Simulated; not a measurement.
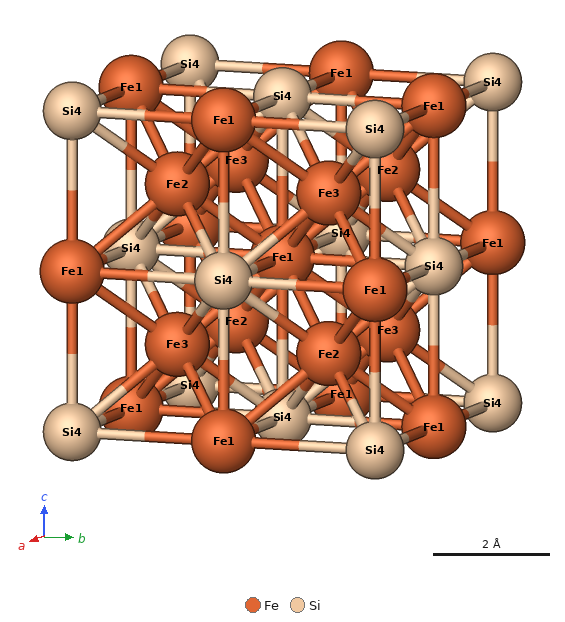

Fig. 1: The input geometry (ball-and-stick view of the cell 4 times as large as that of the calculation, set on its symmetry axes, seen slightly off an axis; atoms are numbered from 1 in the order of the input). Near neighbours in the crystal (not all of them lie inside the picture): Fe has 8 Fe at 2.43 Å and 6 Si at 2.80 Å; Fe has 4 Fe at 2.43 Å and 4 Si at 2.43 Å; Si has 14 Fe at 2.43 to 2.80 Å.

# Fe₃Si: single-point calculation (part 1 of 2)

System: Fe₃Si (Fm-3m, 4 atoms in the cell).
Method: DFT PBE, spin-orbit coupling, plane waves, PAW.

The structure derives from an entry of the Crystallography Open Database. Figures and captions count atoms from 1; the log counts them from 0 in places.

**Input**
```yaml
crystal:
  lattice:
    - [0.0, 2.8009630989, 2.8009630989]
    - [2.8009630989, 0.0, 2.8009630989]
    - [2.8009630989, 2.8009630989, 0.0]
  atoms:
    - { symbol: Fe, position: [0.5, 0.5, 0.5], spin: 2.5, spin_axis: [0.57735027, 0.57735027, 0.57735027] }
    - { symbol: Fe, position: [0.25, 0.25, 0.25], spin: 2.5, spin_axis: [0.57735027, 0.57735027, 0.57735027] }
    - { symbol: Fe, position: [0.75, 0.75, 0.75], spin: 2.5, spin_axis: [0.57735027, 0.57735027, 0.57735027] }
    - { symbol: Si, position: [0.0, 0.0, 0.0] }
basis:
  ecutwfc: 420
  ecutrho_ratio: 4
kpoints:
  mp_grid: { grid: [12, 12, 12] }
hamiltonian:
  xc: pbe
scf:
  occupations: { method: gaussian, width: 0.05 }
  convergence: { dr2_threshold: 1.0e-10 }
output:
  forces: true
  stress: true
  eigenvalues: true
  populations: true
  hubbard: { sites: [{ species: Fe, l: d }] }
magnetization:
  noncollinear: true
  spin_orbit: true
```

Run on 2 threads of Arm Neoverse V2, 24 GiB of memory available, shared host.

Run as:
```bash
dft run input.yaml --threads 2 --pin off --max-ram 5120MiB --backend cpu --events-out ev --progress --plain --runs-dir out
```

**Output**
```
Engine: dft, aarch64-unknown-linux-gnu
Pseudopotentials: kind: paw_fr
Pseudopotential: Fe, paw_fr, valence charge 16, recommended cutoff 420 eV (normal), Fe.paw#standard-fr
Pseudopotential: Si, paw_fr, valence charge 4, recommended cutoff 420 eV (normal), Si.paw#standard-fr
Functional definition: PBE
  parameter kappa = 0.804
  parameter beta = 0.06672455060314922
  exchange = pbe_x(kappa = kappa, mu = beta*pi^2/3)
  correlation = pbe_c(beta = beta)
Crystal: 4 atoms, lattice volume = 43.949 Å³
Basis set: ecut = 420 eV, 869 PW (Γ), exchange–correlation on 54×54×54 points (8 copies of the dense FFT grid, shifted against one another)
Bands: 64, of which v1, the nominal top of the filled ones, is band 52 counted from 1 (51 counted from 0)
Symmetry: 6 space group operations + 6 with time reversal
Magnetic group: BNS 166.101 (UNI 1331), of the structure as read, at distance tolerance 3.5e-5 Å
k-points: 189 of 1728 (time reversal used)
Projection manifold: j_resolved (fully-relativistic pseudo-atomic orbitals)
Non-local potential: Fe, projectors of the file, l = 0: 3, l = 1: 4, l = 2: 6, l = 3: 2
Non-local potential: Si, projectors of the file, l = 0: 2, l = 1: 4, l = 2: 4
PAW form: soft (Blöchl's): semilocal exchange-correlation on the pseudo side does not see the compensation charge
PAW one-centre angular grid: Fe, 590 points (default); XC on 64 Gauss nodes
PAW one-centre angular grid: Si, 110 points (default); XC on 64 Gauss nodes
Initial density: superposition of atomic densities (chi_scale 0.1, normalization cell)
Starting moments: Σ|m| = 7.5 μB on 3 of 4 sites
Initial wavefunctions: pseudopotential atomic-orbital guess
Functional: x = pbe(κ = 0.804, μ = 0.2195149727645171), c = pbe(β = 0.06672455060314922)
iter 1 solved again at ethr=1.59e-3 eV; its pass at ethr=3.10e-3 eV (dr2=8.26e-1 eV) is discarded
SCF iter   1: F=—  HF=-14078.775396 eV  |F-HF|=—  |Δ(HF+E_count)|=         —  Δρ=5.05e-2  dr2=8.31e-1  dr2_m=7.72e-1  ethr=1.59e-3  |M|=5.87e0 ∫|m|=6.13e0 μB  |m|>n=0.0e0 m-floor=0.0e0 τ_xc=1.0e-14 mc-row=0.0e0  β_m=0.30  ⟨swp⟩=1.3  Hψ=77270  notcnv=0
preconditioner: auto → Kerker (q_TF=auto, 2.806 Å⁻¹)  [metal: Δε(μ)=0.009 eV  Ē_g=5.287 eV  σ=0.050 eV  W_gap=0.10  n_scr=14 (ndim 8)  ℏωp=29.6 eV  f_vac=0.000  D(μ)=2.17/eV (n_scr^D=14)]
spin=Noncollinear: Kerker preconditioning applied to the charge; magnetization (m_x, m_y, m_z) channels mix plain (no charge-response kernel on spin).
SCF iter   2: F=—  HF=-14078.921411 eV  |F-HF|=—  |Δ(HF+E_count)|=   1.46e-1  Δρ=3.94e-2  dr2=5.85e-1  dr2_m=3.93e-1  ethr=1.59e-3  |M|=5.82e0 ∫|m|=6.12e0 μB  |m|>n=0.0e0 m-floor=0.0e0 τ_xc=1.5e-3 mc-row=0.0e0  β_m=0.30  ⟨swp⟩=2.1  Hψ=16890  notcnv=0  defer=15
SCF iter   3: F=—  HF=-14079.009820 eV  |F-HF|=—  |Δ(HF+E_count)|=   8.84e-2  Δρ=3.61e-2  dr2=5.60e-1  dr2_m=3.95e-1  ethr=1.12e-3  |M|=5.66e0 ∫|m|=6.03e0 μB  |m|>n=0.0e0 m-floor=0.0e0 τ_xc=2.6e-3 mc-row=0.0e0  β_m=0.30  ⟨swp⟩=2.1  Hψ=15361  notcnv=0  defer=691
SCF iter   4: F=—  HF=-14078.969860 eV  |F-HF|=—  |Δ(HF+E_count)|=   4.00e-2  Δρ=2.53e-2  dr2=4.76e-2  dr2_m=1.94e-1  ethr=1.08e-3  |M|=5.62e0 ∫|m|=6.01e0 μB  |m|>n=0.0e0 m-floor=0.0e0 τ_xc=3.2e-3 mc-row=0.0e0  β_m=0.30  ⟨swp⟩=2.0  Hψ=18302  notcnv=0  defer=752
SCF iter   5: F=—  HF=-14079.020663 eV  |F-HF|=—  |Δ(HF+E_count)|=   5.08e-2  Δρ=2.48e-2  dr2=3.51e-2  dr2_m=1.85e-1  ethr=9.16e-5  |M|=5.53e0 ∫|m|=5.95e0 μB  |m|>n=0.0e0 m-floor=0.0e0 τ_xc=3.7e-3 mc-row=0.0e0  β_m=0.30  ⟨swp⟩=2.3  Hψ=16274  notcnv=0  defer=756
SCF iter   6: F=—  HF=-14079.052538 eV  |F-HF|=—  |Δ(HF+E_count)|=   3.19e-2  Δρ=2.17e-2  dr2=5.20e-3  dr2_m=1.42e-1  ethr=6.74e-5  |M|=5.45e0 ∫|m|=5.89e0 μB  |m|>n=0.0e0 m-floor=0.0e0 τ_xc=4.1e-3 mc-row=0.0e0  β_m=0.30  ⟨swp⟩=2.0  Hψ=14978  notcnv=0  defer=756
SCF iter   7: F=—  HF=-14079.075479 eV  |F-HF|=—  |Δ(HF+E_count)|=   2.29e-2  Δρ=1.98e-2  dr2=6.89e-3  dr2_m=1.19e-1  ethr=1.00e-5  |M|=5.37e0 ∫|m|=5.82e0 μB  |m|>n=0.0e0 m-floor=0.0e0 τ_xc=4.4e-3 mc-row=0.0e0  β_m=0.30  ⟨swp⟩=2.1  Hψ=15741  notcnv=0  defer=756
SCF iter   8: F=—  HF=-14079.093898 eV  |F-HF|=—  |Δ(HF+E_count)|=   1.84e-2  Δρ=1.90e-2  dr2=4.59e-2  dr2_m=1.09e-1  ethr=1.00e-5  |M|=5.29e0 ∫|m|=5.76e0 μB  |m|>n=0.0e0 m-floor=0.0e0 τ_xc=4.7e-3 mc-row=0.0e0  β_m=0.30  ⟨swp⟩=2.0  Hψ=16295  notcnv=0  defer=756
SCF iter   9: F=—  HF=-14079.104682 eV  |F-HF|=—  |Δ(HF+E_count)|=   1.08e-2  Δρ=1.65e-2  dr2=3.14e-2  dr2_m=8.18e-2  ethr=1.00e-5  |M|=5.24e0 ∫|m|=5.71e0 μB  |m|>n=0.0e0 m-floor=0.0e0 τ_xc=4.9e-3 mc-row=0.0e0  β_m=0.30  ⟨swp⟩=2.0  Hψ=17476  notcnv=0  defer=756
SCF iter  10: F=—  HF=-14079.112676 eV  |F-HF|=—  |Δ(HF+E_count)|=   7.99e-3  Δρ=1.44e-2  dr2=2.90e-2  dr2_m=6.28e-2  ethr=1.00e-5  |M|=5.19e0 ∫|m|=5.67e0 μB  |m|>n=0.0e0 m-floor=0.0e0 τ_xc=5.0e-3 mc-row=0.0e0  β_m=0.30  ⟨swp⟩=1.8  Hψ=13637  notcnv=0  defer=756
SCF iter  11: F=—  HF=-14079.119966 eV  |F-HF|=—  |Δ(HF+E_count)|=   7.29e-3  Δρ=1.32e-2  dr2=5.31e-2  dr2_m=5.26e-2  ethr=1.00e-5  |M|=5.14e0 ∫|m|=5.62e0 μB  |m|>n=0.0e0 m-floor=0.0e0 τ_xc=5.1e-3 mc-row=0.0e0  β_m=0.30  ⟨swp⟩=1.6  Hψ=13778  notcnv=0  defer=694
SCF iter  12: F=—  HF=-14079.124772 eV  |F-HF|=—  |Δ(HF+E_count)|=   4.81e-3  Δρ=1.16e-2  dr2=6.17e-2  dr2_m=4.06e-2  ethr=1.00e-5  |M|=5.11e0 ∫|m|=5.59e0 μB  |m|>n=0.0e0 m-floor=0.0e0 τ_xc=5.1e-3 mc-row=0.0e0  β_m=0.30  ⟨swp⟩=1.3  Hψ=11885  notcnv=0  defer=692
SCF iter  13: F=—  HF=-14079.128605 eV  |F-HF|=—  |Δ(HF+E_count)|=   3.83e-3  Δρ=1.22e-2  dr2=7.38e-2  dr2_m=3.14e-2  ethr=1.00e-5  |M|=5.08e0 ∫|m|=5.56e0 μB  |m|>n=0.0e0 m-floor=0.0e0 τ_xc=5.1e-3 mc-row=0.0e0  β_m=0.30  ⟨swp⟩=1.2  Hψ=11568  notcnv=0  defer=682
Mixer restart at iter 13: flushing history
spin-set hold released at iteration 13 (site moments contracting): the magnetisation degrees of freedom join the quasi-Newton model from the next iteration; the mixer history was flushed
SCF iter  14: F=—  HF=-14079.131160 eV  |F-HF|=—  |Δ(HF+E_count)|=   2.55e-3  Δρ=1.40e-2  dr2=6.71e-2  dr2_m=6.71e-3  ethr=1.00e-5  |M|=5.12e0 ∫|m|=5.57e0 μB  |m|>n=0.0e0 m-floor=0.0e0 τ_xc=5.1e-3 mc-row=0.0e0  β_m=0.28  ⟨swp⟩=2.2  Hψ=22901  notcnv=0  defer=680
SCF iter  15: F=—  HF=-14079.128079 eV  |F-HF|=—  |Δ(HF+E_count)|=   3.08e-3  Δρ=7.39e-3  dr2=2.38e-2  dr2_m=1.65e-2  ethr=1.00e-5  |M|=5.06e0 ∫|m|=5.53e0 μB  |m|>n=0.0e0 m-floor=0.0e0 τ_xc=5.2e-3 mc-row=0.0e0  β_m=0.16  ⟨swp⟩=2.1  Hψ=22508  notcnv=0  defer=700
SCF iter  16: F=—  HF=-14079.128277 eV  |F-HF|=—  |Δ(HF+E_count)|=   1.98e-4  Δρ=5.35e-3  dr2=3.22e-3  dr2_m=8.64e-3  ethr=1.00e-5  |M|=5.06e0 ∫|m|=5.52e0 μB  |m|>n=0.0e0 m-floor=0.0e0 τ_xc=5.2e-3 mc-row=0.0e0  β_m=0.22  ⟨swp⟩=2.0  Hψ=15322  notcnv=0  defer=715
SCF iter  17: F=—  HF=-14079.129841 eV  |F-HF|=—  |Δ(HF+E_count)|=   1.56e-3  Δρ=1.96e-3  dr2=6.18e-5  dr2_m=1.17e-3  ethr=6.20e-6  |M|=5.02e0 ∫|m|=5.47e0 μB  |m|>n=0.0e0 m-floor=0.0e0 τ_xc=5.2e-3 mc-row=0.0e0  β_m=0.41  ⟨swp⟩=2.0  Hψ=17314  notcnv=0  defer=723
SCF iter  18: F=—  HF=-14079.130206 eV  |F-HF|=—  |Δ(HF+E_count)|=   3.65e-4  Δρ=5.89e-4  dr2=1.20e-4  dr2_m=2.63e-5  ethr=1.19e-7  |M|=5.01e0 ∫|m|=5.44e0 μB  |m|>n=0.0e0 m-floor=0.0e0 τ_xc=5.1e-3 mc-row=0.0e0  β_m=0.67  ⟨swp⟩=2.2  Hψ=20907  notcnv=0  defer=723
SCF iter  19: F=—  HF=-14079.130233 eV  |F-HF|=—  |Δ(HF+E_count)|=   2.70e-5  Δρ=2.91e-4  dr2=3.55e-5  dr2_m=1.06e-5  ethr=1.19e-7  |M|=5.00e0 ∫|m|=5.43e0 μB  |m|>n=0.0e0 m-floor=0.0e0 τ_xc=5.1e-3 mc-row=0.0e0  β_m=0.83  ⟨swp⟩=2.0  Hψ=16319  notcnv=0  defer=723
SCF iter  20: F=—  HF=-14079.130226 eV  |F-HF|=—  |Δ(HF+E_count)|=   7.49e-6  Δρ=2.24e-4  dr2=2.11e-5  dr2_m=1.59e-6  ethr=6.83e-8  |M|=5.00e0 ∫|m|=5.43e0 μB  |m|>n=0.0e0 m-floor=0.0e0 τ_xc=5.0e-3 mc-row=0.0e0  β_m=0.92  ⟨swp⟩=1.8  Hψ=12291  notcnv=0  defer=723
SCF iter  21: F=—  HF=-14079.130224 eV  |F-HF|=—  |Δ(HF+E_count)|=   1.53e-6  Δρ=2.35e-5  dr2=2.14e-7  dr2_m=1.82e-8  ethr=4.06e-8  |M|=5.00e0 ∫|m|=5.43e0 μB  |m|>n=0.0e0 m-floor=0.0e0 τ_xc=5.0e-3 mc-row=0.0e0  β_m=0.84  ⟨swp⟩=1.5  Hψ=12094  notcnv=0  defer=723
SCF iter  22: F=—  HF=-14079.130226 eV  |F-HF|=—  |Δ(HF+E_count)|=   1.44e-6  Δρ=1.03e-5  dr2=4.74e-8  dr2_m=2.82e-9  ethr=4.11e-10  |M|=5.00e0 ∫|m|=5.43e0 μB  |m|>n=0.0e0 m-floor=0.0e0 τ_xc=5.0e-3 mc-row=0.0e0  β_m=0.92  ⟨swp⟩=2.0  Hψ=15872  notcnv=0  defer=723
SCF iter  23: F=—  HF=-14079.130226 eV  |F-HF|=—  |Δ(HF+E_count)|=   1.79e-9  Δρ=2.36e-6  dr2=2.19e-9  dr2_m=4.41e-10  ethr=9.11e-11  |M|=5.00e0 ∫|m|=5.43e0 μB  |m|>n=0.0e0 m-floor=0.0e0 τ_xc=5.0e-3 mc-row=0.0e0  β_m=0.96  ⟨swp⟩=1.3  Hψ=11507  notcnv=0  defer=723
SCF iter  24: F=—  HF=-14079.130226 eV  |F-HF|=—  |Δ(HF+E_count)|=  2.36e-10  Δρ=1.08e-6  dr2=3.99e-10  dr2_m=9.02e-12  ethr=4.22e-12  |M|=5.00e0 ∫|m|=5.43e0 μB  |m|>n=0.0e0 m-floor=0.0e0 τ_xc=5.0e-3 mc-row=0.0e0  β_m=0.80  ⟨swp⟩=2.0  Hψ=16066  notcnv=0  defer=723
SCF iter  25: F=-14079.130226 eV  HF=-14079.130226 eV  |F-HF|=7.28e-12  |Δ(HF+E_count)|=  4.00e-11  Δρ=1.44e-7  dr2=4.84e-12  dr2_m=4.42e-12  ethr=1.00e-12  |M|=5.00e0 ∫|m|=5.43e0 μB  |m|>n=0.0e0 m-floor=0.0e0 τ_xc=5.0e-3 mc-row=0.0e0  ⟨swp⟩=8.5  Hψ=48729  notcnv=0
SCF 1 converged in 25 iterations: F = -14079.130226 eV  dr2 = 4.84e-12
  greatest PAW one-centre occupation: 1.000 electrons in one spin orbital (limit 2), on the Fe atom at site 2 (counted from 0), in its partial waves of l = 0
```

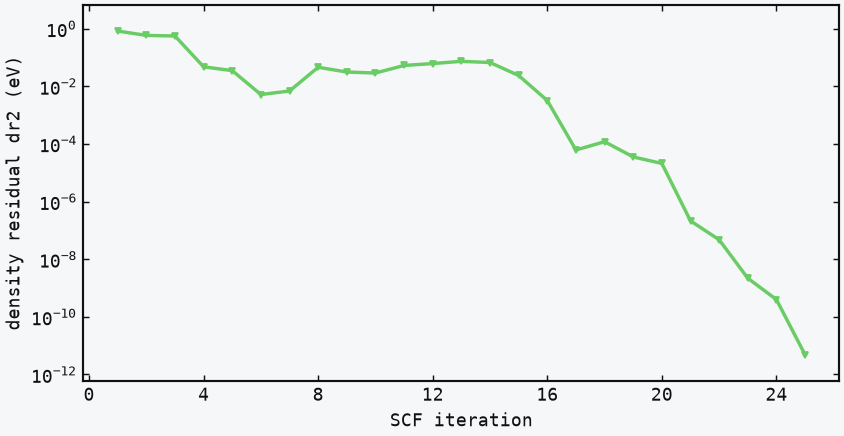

Fig. 2: Convergence of the self-consistent field: density residual dr2 against the SCF iteration. The residual comes down, with one marked jump up, by a factor of about 7, at step 8.

Cost: the PBE single point with spin-orbit coupling behind this (4 atoms in its input) needed 3.5 min of wall time on 2 threads of Arm Neoverse V2. The machine was shared with other jobs. The program was a development build.
